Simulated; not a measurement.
# Molecular dynamics of GdHSe (part 1 of 9)

System: GdHSe (disordered cell, 18 atoms in the cell).
Method: DFT PBE, scalar-relativistic, plane waves, PAW, spin-polarised.

The structure derives from a Materials Project entry. It belongs to a series of runs on one base structure; here: quench, thermostat set-point from 1870 to 300 K. Figures and captions count atoms from 1; the log counts them from 0 in places.

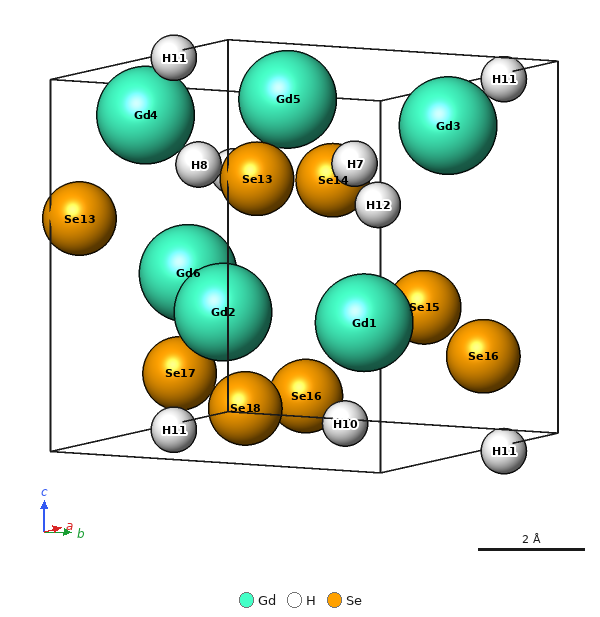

*The starting structure (spheres-only view of the cell of the calculation, seen at an oblique angle; atoms are numbered from 1 in the order of the input). An atom can appear more than once, as a periodic image.*

Input file
```yaml
crystal:
  lattice:
    - [7.0980058696, 0.0, 0.0]
    - [0.0, 7.0980058696, 0.0]
    - [0.0, 0.0, 7.0980058696]
  atoms:
    - { symbol: Gd, position: [0.7040723819, 0.5719202748, 0.3038086834], spin: 7.46 }
    - { symbol: Gd, position: [0.778728703, 0.1038314479, 0.2974679973], spin: 7.46 }
    - { symbol: Gd, position: [0.8531248469, 0.7459908726, 0.8278229686], spin: 7.46 }
    - { symbol: Gd, position: [0.3255752227, 0.113006158, 0.8760233767], spin: 7.46 }
    - { symbol: Gd, position: [0.7864251059, 0.2957531387, 0.8795380645], spin: 7.46 }
    - { symbol: Gd, position: [0.2985231751, 0.2564728139, 0.4616989821], spin: 7.46 }
    - { symbol: H, position: [0.4888179716, 0.6584555037, 0.7593747953] }
    - { symbol: H, position: [0.5606893057, 0.1471316672, 0.7200234662] }
    - { symbol: H, position: [0.3411258117, 0.3710613553, 0.7380478807] }
    - { symbol: H, position: [0.6609824796, 0.537280668, 0.0354671982] }
    - { symbol: H, position: [0.6862406884, 0.0047039535, 0.9854460084] }
    - { symbol: H, position: [0.89505991, 0.5105096709, 0.596568754] }
    - { symbol: Se, position: [0.9844996726, 0.096179688, 0.6335313856] }
    - { symbol: Se, position: [0.2830002965, 0.7028613679, 0.7395017487] }
    - { symbol: Se, position: [0.4812983942, 0.8733753117, 0.3863948467] }
    - { symbol: Se, position: [0.9863723501, 0.781039967, 0.1955251778] }
    - { symbol: Se, position: [0.0569560888, 0.360581564, 0.2245247461] }
    - { symbol: Se, position: [0.4557590138, 0.3451860006, 0.0870538774] }
basis:
  ecutwfc: 420
kpoints:
  mp_grid: { grid: [1, 1, 1] }
hamiltonian:
  xc: pbe
scf:
  occupations: { method: gaussian, width: 0.1 }
  lower_state_search: "off"
  convergence: { dr2_threshold: 1.0e-06 }
output:
  forces: true
  stress: true
  eigenvalues: true
  populations: true
magnetization:
  spin_polarized: true
md:
  timestep: 1.0
  n_steps: 240
  ensemble: nvt_langevin
  friction: 0.04
  temperature: 1870
  initial_velocities: maxwell_boltzmann
  seed: 849737
  temperature_schedule: [{ n_steps: 240, end_temperature: 300 }]
```

Run on 8 threads of Arm Neoverse V2, 24 GiB of memory available, shared host.

Command:
```bash
dft run input.yaml --threads 8 --pin off --max-ram 14336MiB --backend cpu --events-out ev --progress --plain --runs-dir out
```

Output
```
Warning: md: disabling space-group detection — thermal motion breaks the input geometry's symmetry, so no spatial operation reduces the k-mesh or symmetrises the density; time reversal is kept, so that k and −k are solved as one point where they differ and the mesh holds both, and exact exchange and, on two spinor components, a DFT+U term hold to it where the run has them: on two components no moment then forms, and a state that bears one, which a typed moment (crystal.atoms[].spin; refused beside efield: under a hybrid functional) reaches, can lie lower, under hf by electronvolts; crystal.symmetry.detect: false (a key that needs symmetry detection or time reversal refuses this as the deck is read) with time_reversal: false beside it drops time reversal too
Warning: scf.convergence.dr2_threshold = 1e-6 eV is looser than this run's default, which is 1e-7 eV or tighter. The error in the forces grows as the threshold's square root, so leave the key out unless less accurate forces are enough
Warning: output.stress: scf.convergence.dr2_threshold = 1e-6 eV is looser than the 1.8e-9 eV advised for a printed stress (1e-10 eV for each atom of the cell: 18). What an SCF threshold leaves in a stress goes as its square root, and in the free energy as the threshold itself, and one threshold admits the most on a small cell: of the crystals measured, under no hybrid functional and no lock of the moments, on runs that ended without the residual-converged pass, on stresses that held no estimate of that error, the worst erred by over 100 MPa in a component at 1e-7 eV an atom and by under 5 at 1e-10. Set scf.convergence.dr2_threshold to 1.8e-9 eV or tighter. The threshold is an SCF's pass mark: one that does not reach it within its budget of iterations ends unconverged, or closes short of it on a stop that the run arms, and scf.convergence.dr2_threshold's page says what that costs each kind of run
Gd: projections on atomic orbitals take those of the free atom [Kr 4d10] 4f7 5s2 5p6 5d1 6s2, of charge +0.00 (hamiltonian.pseudopotentials.projection_atoms); the dataset's partial waves leave at most 2.5e-4 of an orbital's norm unspanned inside its sphere
Engine: dft, aarch64-unknown-linux-gnu
Pseudopotentials: kind: paw
Pseudopotential: Gd, paw, valence charge 18, recommended cutoff 420 eV (normal), Gd.paw
Pseudopotential: H, paw, valence charge 1, recommended cutoff 420 eV (normal), H.paw
Pseudopotential: Se, paw, valence charge 16, recommended cutoff 420 eV (normal), Se.paw
Functional definition: PBE
  parameter kappa = 0.804
  parameter beta = 0.06672455060314922
  exchange = pbe_x(kappa = kappa, mu = beta*pi^2/3)
  correlation = pbe_c(beta = beta)
Crystal: 18 atoms, lattice volume = 357.610 Å³
Basis set: ecut = 420 eV, 6979 PW (Γ), exchange–correlation on 96×96×96 points (8 copies of the dense FFT grid, shifted against one another)
Bands: 153, of which v1, the nominal top of the filled ones, is band 105 counted from 1 (104 counted from 0)
Symmetry: 1 space group operations
k-points: 1
Non-local potential: Gd, projectors of the file, l = 0: 3, l = 1: 2, l = 2: 2, l = 3: 3
Non-local potential: H, projectors of the file, l = 0: 2, l = 1: 1
Non-local potential: Se, projectors of the file, l = 0: 2, l = 1: 2, l = 2: 3, l = 3: 1
PAW form: soft (Blöchl's): semilocal exchange-correlation on the pseudo side does not see the compensation charge
PAW one-centre angular grid: Gd, 590 points (default); XC on 64 Gauss nodes
PAW one-centre angular grid: H, 110 points (default); XC on 64 Gauss nodes
PAW one-centre angular grid: Se, 590 points (default); XC on 64 Gauss nodes
Initial density: superposition of atomic densities (chi_scale 0.1, normalization cell, long waves kept (reshape's long-wave potential 0.15 eV rms))
Starting moments: Σ|m| = 44.76 μB on 6 of 18 sites
Initial wavefunctions: pseudopotential atomic-orbital guess
Functional: x = pbe(κ = 0.804, μ = 0.2195149727645171), c = pbe(β = 0.06672455060314922)
SCF iter   1: F=—  HF=-88973.717193 eV  |F-HF|=—  |Δ(HF+E_count)|=         —  Δρ=4.14e-1 (↑1.90e-1 ↓4.14e-1)  dr2=1.69e3  dr2_m=9.67e1  M=22.017 μB ∫|m|=22.285 μB  β_m=0.02  ethr=3.10e-3  ⟨swp⟩=5.5  Hψ=1029  notcnv=0
Mixer restart at iter 1: flushing history
preconditioner: auto → Kerker (q_TF=auto, 2.497 Å⁻¹)  [metal: Δε(μ)=0.013 eV  Ē_g=10.887 eV  σ=0.100 eV  W_gap=0.07  n_scr=80 (ndim 8)  ℏωp=22.8 eV  f_vac=0.013  D(μ)=55.76/eV (n_scr^D=924)]
spin=Collinear: Kerker preconditioning applied to the charge; magnetization (m = ρ↑ − ρ↓) channel mixes plain (no charge-response kernel on spin).
SCF iter   2: F=—  HF=-88950.304454 eV  |F-HF|=—  |Δ(HF+E_count)|=    2.34e1  Δρ=3.61e-1 (↑1.79e-1 ↓3.61e-1)  dr2=1.26e3  dr2_m=8.86e1  M=25.818 μB ∫|m|=26.255 μB  β_m=0.00  ethr=3.10e-3  ⟨swp⟩=4.5  Hψ=555  notcnv=0  defer=43
Mixer restart at iter 2: flushing history
SCF iter   3: F=—  HF=-88947.361264 eV  |F-HF|=—  |Δ(HF+E_count)|=    2.94e0  Δρ=3.27e-1 (↑1.78e-1 ↓3.27e-1)  dr2=1.13e3  dr2_m=7.30e1  M=26.005 μB ∫|m|=26.541 μB  β_m=0.01  ethr=3.10e-3  ⟨swp⟩=1.5  Hψ=369  notcnv=0  defer=41
Mixer restart at iter 3: flushing history
SCF iter   4: F=—  HF=-88943.044761 eV  |F-HF|=—  |Δ(HF+E_count)|=    4.32e0  Δρ=2.74e-1 (↑1.76e-1 ↓2.74e-1)  dr2=9.32e2  dr2_m=5.51e1  M=27.329 μB ∫|m|=28.000 μB  β_m=0.01  ethr=3.10e-3  ⟨swp⟩=1.5  Hψ=286  notcnv=0  defer=41
Mixer restart at iter 4: flushing history
SCF iter   5: F=—  HF=-88937.315934 eV  |F-HF|=—  |Δ(HF+E_count)|=    5.73e0  Δρ=1.72e-1 (↑1.72e-1 ↓1.40e-1)  dr2=5.26e2  dr2_m=2.54e1  M=31.253 μB ∫|m|=31.951 μB  β_m=0.01  ethr=3.10e-3  ⟨swp⟩=2.0  Hψ=392  notcnv=0  defer=41
Mixer restart at iter 5: flushing history
SCF iter   6: F=—  HF=-88935.671393 eV  |F-HF|=—  |Δ(HF+E_count)|=    1.64e0  Δρ=1.70e-1 (↑1.70e-1 ↓1.12e-1)  dr2=4.45e2  dr2_m=2.52e1  M=33.017 μB ∫|m|=33.653 μB  β_m=0.01  ethr=3.10e-3  ⟨swp⟩=1.5  Hψ=270  notcnv=0  defer=41
Mixer restart at iter 6: flushing history
SCF iter   7: F=—  HF=-88932.427373 eV  |F-HF|=—  |Δ(HF+E_count)|=    3.24e0  Δρ=1.66e-1 (↑1.66e-1 ↓9.93e-2)  dr2=3.49e2  dr2_m=3.26e1  M=35.421 μB ∫|m|=36.073 μB  β_m=0.03  ethr=3.10e-3  ⟨swp⟩=1.5  Hψ=282  notcnv=0  defer=41
Mixer restart at iter 7: flushing history
SCF iter   8: F=—  HF=-88928.454348 eV  |F-HF|=—  |Δ(HF+E_count)|=    3.97e0  Δρ=1.59e-1 (↑1.59e-1 ↓1.02e-1)  dr2=2.59e2  dr2_m=4.11e1  M=36.723 μB ∫|m|=37.677 μB  β_m=0.07  ethr=3.10e-3  ⟨swp⟩=2.5  Hψ=384  notcnv=0  defer=39
Mixer restart at iter 8: flushing history
SCF iter   9: F=—  HF=-88924.176789 eV  |F-HF|=—  |Δ(HF+E_count)|=    4.28e0  Δρ=1.47e-1 (↑1.46e-1 ↓1.47e-1)  dr2=1.34e2  dr2_m=6.35e1  M=41.119 μB ∫|m|=42.282 μB  β_m=1.00  ethr=3.10e-3  ⟨swp⟩=4.0  Hψ=410  notcnv=0  defer=39
SCF iter  10: F=—  HF=-88934.239797 eV  |F-HF|=—  |Δ(HF+E_count)|=    1.01e1  Δρ=4.40e-1 (↑6.48e-2 ↓4.40e-1)  dr2=1.19e3  dr2_m=1.35e2  M=23.842 μB ∫|m|=24.583 μB  β_m=0.30  ethr=3.10e-3  ⟨swp⟩=4.0  Hψ=747  notcnv=0  defer=44
SCF iter  11: F=—  HF=-88993.467709 eV  |F-HF|=—  |Δ(HF+E_count)|=    5.92e1  Δρ=5.37e-1 (↑3.87e-1 ↓5.37e-1)  dr2=3.17e3  dr2_m=2.16e2  M=3.989 μB ∫|m|=4.962 μB  β_m=0.30  ethr=3.10e-3  ⟨swp⟩=6.0  Hψ=777  notcnv=0  defer=45
SCF iter  12: F=—  HF=-88931.251774 eV  |F-HF|=—  |Δ(HF+E_count)|=    6.22e1  Δρ=3.46e-1 (↑3.44e-1 ↓3.46e-1)  dr2=1.79e3  dr2_m=7.80e1  M=15.384 μB ∫|m|=16.142 μB  β_m=0.30  ethr=3.10e-3  ⟨swp⟩=5.5  Hψ=724  notcnv=0  defer=46
SCF iter  13: F=—  HF=-88907.230300 eV  |F-HF|=—  |Δ(HF+E_count)|=    2.40e1  Δρ=2.42e-1 (↑2.42e-1 ↓2.13e-1)  dr2=6.21e2  dr2_m=6.27e1  M=28.282 μB ∫|m|=28.746 μB  β_m=0.30  ethr=3.10e-3  ⟨swp⟩=5.0  Hψ=650  notcnv=0  defer=44
SCF iter  14: F=—  HF=-88920.730013 eV  |F-HF|=—  |Δ(HF+E_count)|=    1.35e1  Δρ=3.43e-1 (↑3.43e-1 ↓3.38e-1)  dr2=1.71e3  dr2_m=8.05e1  M=16.005 μB ∫|m|=17.339 μB  β_m=0.30  ethr=3.10e-3  ⟨swp⟩=4.5  Hψ=649  notcnv=0  defer=46
SCF iter  15: F=—  HF=-88901.487237 eV  |F-HF|=—  |Δ(HF+E_count)|=    1.92e1  Δρ=2.37e-1 (↑2.05e-1 ↓2.37e-1)  dr2=3.90e1  dr2_m=1.54e2  M=39.934 μB ∫|m|=40.163 μB  β_m=1.00  ethr=3.10e-3  ⟨swp⟩=3.5  Hψ=592  notcnv=0  defer=46
SCF iter  16: F=—  HF=-88887.497090 eV  |F-HF|=—  |Δ(HF+E_count)|=    1.40e1  Δρ=8.93e-2 (↑4.92e-2 ↓8.93e-2)  dr2=2.17e1  dr2_m=1.31e1  M=41.253 μB ∫|m|=41.924 μB  β_m=0.30  ethr=3.10e-3  ⟨swp⟩=3.0  Hψ=650  notcnv=0  defer=46
Mixer restart at iter 16: flushing history
spin-set hold released at iteration 16 (site moments' squared step at or under half its running peak, from the soft ceiling on): the magnetisation degrees of freedom join the quasi-Newton model from the next iteration; the mixer history was flushed
SCF iter  17: F=—  HF=-88903.500379 eV  |F-HF|=—  |Δ(HF+E_count)|=    1.60e1  Δρ=1.21e-1 (↑1.21e-1 ↓8.29e-2)  dr2=1.45e2  dr2_m=9.81e0  M=36.412 μB ∫|m|=36.963 μB  β_m=0.34  ethr=3.10e-3  ⟨swp⟩=4.5  Hψ=746  notcnv=0  defer=42
SCF iter  18: F=—  HF=-88974.785821 eV  |F-HF|=—  |Δ(HF+E_count)|=    7.13e1  Δρ=4.37e-1 (↑4.37e-1 ↓4.22e-1)  dr2=2.25e3  dr2_m=2.36e2  M=16.273 μB ∫|m|=17.178 μB  β_m=0.21  ethr=3.10e-3  ⟨swp⟩=6.0  Hψ=1305  notcnv=0  defer=42  recentre
SCF iter  19: F=—  HF=-88909.051453 eV  |F-HF|=—  |Δ(HF+E_count)|=    6.57e1  Δρ=5.83e-2 (↑5.83e-2 ↓3.71e-2)  dr2=1.66e1  dr2_m=4.74e0  M=39.977 μB ∫|m|=40.545 μB  β_m=0.12  ethr=3.10e-3  ⟨swp⟩=7.5  Hψ=1140  notcnv=0  defer=48
SCF iter  20: F=—  HF=-88913.011047 eV  |F-HF|=—  |Δ(HF+E_count)|=    3.96e0  Δρ=6.03e-2 (↑5.53e-2 ↓6.03e-2)  dr2=9.19e0  dr2_m=9.36e0  M=41.972 μB ∫|m|=42.428 μB  β_m=0.17  ethr=3.10e-3  ⟨swp⟩=4.0  Hψ=524  notcnv=0  defer=47
SCF iter  21: F=—  HF=-88915.686942 eV  |F-HF|=—  |Δ(HF+E_count)|=    2.68e0  Δρ=9.44e-2 (↑5.82e-2 ↓9.44e-2)  dr2=5.25e1  dr2_m=1.11e1  M=39.969 μB ∫|m|=40.649 μB  β_m=0.17  ethr=3.10e-3  ⟨swp⟩=4.0  Hψ=505  notcnv=0  defer=41
SCF iter  22: F=—  HF=-88914.876035 eV  |F-HF|=—  |Δ(HF+E_count)|=   8.11e-1  Δρ=5.39e-2 (↑5.39e-2 ↓5.12e-2)  dr2=6.72e0  dr2_m=7.81e0  M=41.909 μB ∫|m|=42.445 μB  β_m=0.19  ethr=3.10e-3  ⟨swp⟩=4.5  Hψ=413  notcnv=0  defer=44
SCF iter  23: F=—  HF=-88914.569991 eV  |F-HF|=—  |Δ(HF+E_count)|=   3.06e-1  Δρ=5.75e-2 (↑4.51e-2 ↓5.75e-2)  dr2=2.69e0  dr2_m=8.27e0  M=42.706 μB ∫|m|=43.271 μB  β_m=0.48  ethr=3.10e-3  ⟨swp⟩=6.5  Hψ=533  notcnv=0  defer=37
SCF iter  24: F=—  HF=-88914.848601 eV  |F-HF|=—  |Δ(HF+E_count)|=   2.79e-1  Δρ=3.89e-2 (↑3.89e-2 ↓3.60e-2)  dr2=4.61e0  dr2_m=3.76e0  M=42.047 μB ∫|m|=42.710 μB  β_m=0.36  ethr=1.28e-3  ⟨swp⟩=4.0  Hψ=530  notcnv=0  defer=37
SCF iter  25: F=—  HF=-88914.767482 eV  |F-HF|=—  |Δ(HF+E_count)|=   8.11e-2  Δρ=3.68e-2 (↑2.61e-2 ↓3.68e-2)  dr2=1.13e0  dr2_m=3.14e0  M=43.123 μB ∫|m|=43.706 μB  β_m=0.26  ethr=1.28e-3  ⟨swp⟩=5.0  Hψ=515  notcnv=0  defer=37
SCF iter  26: F=—  HF=-88914.896780 eV  |F-HF|=—  |Δ(HF+E_count)|=   1.29e-1  Δρ=2.70e-2 (↑1.52e-2 ↓2.70e-2)  dr2=1.49e0  dr2_m=1.31e0  M=42.661 μB ∫|m|=43.350 μB  β_m=0.72  ethr=5.38e-4  ⟨swp⟩=4.5  Hψ=605  notcnv=0  defer=37
SCF iter  27: F=—  HF=-88915.373021 eV  |F-HF|=—  |Δ(HF+E_count)|=   4.76e-1  Δρ=4.82e-2 (↑4.25e-3 ↓4.82e-2)  dr2=1.17e1  dr2_m=1.86e0  M=42.040 μB ∫|m|=42.854 μB  β_m=0.62  ethr=5.38e-4  ⟨swp⟩=6.5  Hψ=589  notcnv=0  defer=37  recentre
SCF iter  28: F=—  HF=-88915.552765 eV  |F-HF|=—  |Δ(HF+E_count)|=   1.80e-1  Δρ=5.04e-2 (↑7.06e-3 ↓5.04e-2)  dr2=1.38e1  dr2_m=1.67e0  M=41.703 μB ∫|m|=42.694 μB  β_m=0.41  ethr=5.38e-4  ⟨swp⟩=5.0  Hψ=786  notcnv=0  defer=37
SCF iter  29: F=—  HF=-88915.087952 eV  |F-HF|=—  |Δ(HF+E_count)|=   4.65e-1  Δρ=1.47e-2 (↑2.12e-3 ↓1.47e-2)  dr2=8.51e-1  dr2_m=2.08e-1  M=43.153 μB ∫|m|=43.858 μB  β_m=0.38  ethr=5.38e-4  ⟨swp⟩=6.0  Hψ=620  notcnv=0  defer=37
SCF iter  30: F=—  HF=-88915.045887 eV  |F-HF|=—  |Δ(HF+E_count)|=   4.21e-2  Δρ=1.83e-2 (↑1.33e-3 ↓1.83e-2)  dr2=1.62e0  dr2_m=2.79e-1  M=42.800 μB ∫|m|=43.541 μB  β_m=0.49  ethr=4.05e-4  ⟨swp⟩=3.0  Hψ=473  notcnv=0  defer=37
SCF iter  31: F=—  HF=-88915.028357 eV  |F-HF|=—  |Δ(HF+E_count)|=   1.75e-2  Δρ=8.81e-3 (↑1.73e-3 ↓8.81e-3)  dr2=3.06e-1  dr2_m=6.83e-2  M=43.362 μB ∫|m|=44.053 μB  β_m=0.49  ethr=4.05e-4  ⟨swp⟩=2.0  Hψ=355  notcnv=0  defer=37
SCF iter  32: F=—  HF=-88915.006254 eV  |F-HF|=—  |Δ(HF+E_count)|=   2.21e-2  Δρ=7.10e-3 (↑1.20e-3 ↓7.10e-3)  dr2=2.28e-1  dr2_m=4.16e-2  M=43.307 μB ∫|m|=43.997 μB  β_m=0.59  ethr=1.46e-4  ⟨swp⟩=2.0  Hψ=456  notcnv=0  defer=37
SCF iter  33: F=—  HF=-88915.000643 eV  |F-HF|=—  |Δ(HF+E_count)|=   5.61e-3  Δρ=5.99e-3 (↑1.24e-3 ↓5.99e-3)  dr2=1.47e-1  dr2_m=3.05e-2  M=43.434 μB ∫|m|=44.116 μB  β_m=0.80  ethr=1.09e-4  ⟨swp⟩=2.5  Hψ=314  notcnv=0  defer=37
SCF iter  34: F=—  HF=-88914.987223 eV  |F-HF|=—  |Δ(HF+E_count)|=   1.34e-2  Δρ=4.38e-3 (↑9.73e-4 ↓4.38e-3)  dr2=7.22e-2  dr2_m=1.75e-2  M=43.504 μB ∫|m|=44.179 μB  β_m=0.66  ethr=6.98e-5  ⟨swp⟩=2.0  Hψ=356  notcnv=0  defer=37
SCF iter  35: F=—  HF=-88914.981615 eV  |F-HF|=—  |Δ(HF+E_count)|=   5.61e-3  Δρ=4.42e-3 (↑5.62e-4 ↓4.42e-3)  dr2=9.75e-2  dr2_m=1.52e-2  M=43.356 μB ∫|m|=44.055 μB  β_m=0.59  ethr=3.44e-5  ⟨swp⟩=2.5  Hψ=458  notcnv=0  defer=37
SCF iter  36: F=—  HF=-88914.975856 eV  |F-HF|=—  |Δ(HF+E_count)|=   5.76e-3  Δρ=1.53e-3 (↑3.00e-4 ↓1.53e-3)  dr2=1.05e-2  dr2_m=1.99e-3  M=43.538 μB ∫|m|=44.218 μB  β_m=0.61  ethr=3.44e-5  ⟨swp⟩=2.5  Hψ=370  notcnv=0  defer=37
SCF iter  37: F=—  HF=-88914.975362 eV  |F-HF|=—  |Δ(HF+E_count)|=   4.94e-4  Δρ=1.06e-3 (↑3.18e-4 ↓1.06e-3)  dr2=5.56e-3  dr2_m=8.02e-4  M=43.422 μB ∫|m|=44.111 μB  β_m=0.53  ethr=5.01e-6  ⟨swp⟩=2.0  Hψ=465  notcnv=0  defer=37
SCF iter  38: F=—  HF=-88914.974874 eV  |F-HF|=—  |Δ(HF+E_count)|=   4.87e-4  Δρ=6.54e-4 (↑1.17e-4 ↓6.54e-4)  dr2=2.08e-3  dr2_m=3.29e-4  M=43.446 μB ∫|m|=44.132 μB  β_m=0.53  ethr=2.65e-6  ⟨swp⟩=2.0  Hψ=371  notcnv=0  defer=37
SCF iter  39: F=—  HF=-88914.974833 eV  |F-HF|=—  |Δ(HF+E_count)|=   4.13e-5  Δρ=3.36e-4 (↑7.12e-5 ↓3.36e-4)  dr2=6.60e-4  dr2_m=8.44e-5  M=43.454 μB ∫|m|=44.140 μB  β_m=0.49  ethr=9.92e-7  ⟨swp⟩=1.5  Hψ=287  notcnv=0  defer=37
SCF iter  40: F=—  HF=-88914.974772 eV  |F-HF|=—  |Δ(HF+E_count)|=   6.11e-5  Δρ=1.68e-4 (↑4.70e-5 ↓1.68e-4)  dr2=1.57e-4  dr2_m=2.38e-5  M=43.454 μB ∫|m|=44.139 μB  β_m=0.57  ethr=3.14e-7  ⟨swp⟩=2.0  Hψ=306  notcnv=0  defer=37
SCF iter  41: F=—  HF=-88914.974778 eV  |F-HF|=—  |Δ(HF+E_count)|=   6.21e-6  Δρ=9.01e-5 (↑3.38e-5 ↓9.01e-5)  dr2=5.22e-5  dr2_m=5.90e-6  M=43.456 μB ∫|m|=44.140 μB  β_m=0.55  ethr=7.49e-8  ⟨swp⟩=1.5  Hψ=270  notcnv=0  defer=37
SCF iter  42: F=—  HF=-88914.974780 eV  |F-HF|=—  |Δ(HF+E_count)|=   1.86e-6  Δρ=1.08e-4 (↑2.34e-5 ↓1.08e-4)  dr2=7.00e-5  dr2_m=8.85e-6  M=43.453 μB ∫|m|=44.137 μB  β_m=0.55  ethr=2.49e-8  ⟨swp⟩=2.0  Hψ=424  notcnv=0  defer=37
SCF iter  43: F=—  HF=-88914.974779 eV  |F-HF|=—  |Δ(HF+E_count)|=   1.04e-6  Δρ=7.02e-5 (↑1.36e-5 ↓7.02e-5)  dr2=2.67e-5  dr2_m=3.71e-6  M=43.457 μB ∫|m|=44.139 μB  β_m=0.49  ethr=2.49e-8  ⟨swp⟩=2.0  Hψ=333  notcnv=0  defer=37
SCF iter  44: F=—  HF=-88914.974778 eV  |F-HF|=—  |Δ(HF+E_count)|=   7.21e-7  Δρ=3.52e-5 (↑7.25e-6 ↓3.52e-5)  dr2=7.91e-6  dr2_m=9.08e-7  M=43.455 μB ∫|m|=44.138 μB  β_m=0.67  ethr=1.27e-8  ⟨swp⟩=1.5  Hψ=270  notcnv=0  defer=37
```

Timing: the PBE dynamics run behind this (18 atoms in its input) needed 7.7 min of wall time on 8 threads of Arm Neoverse V2. The machine was shared with other jobs. The program was a development build.
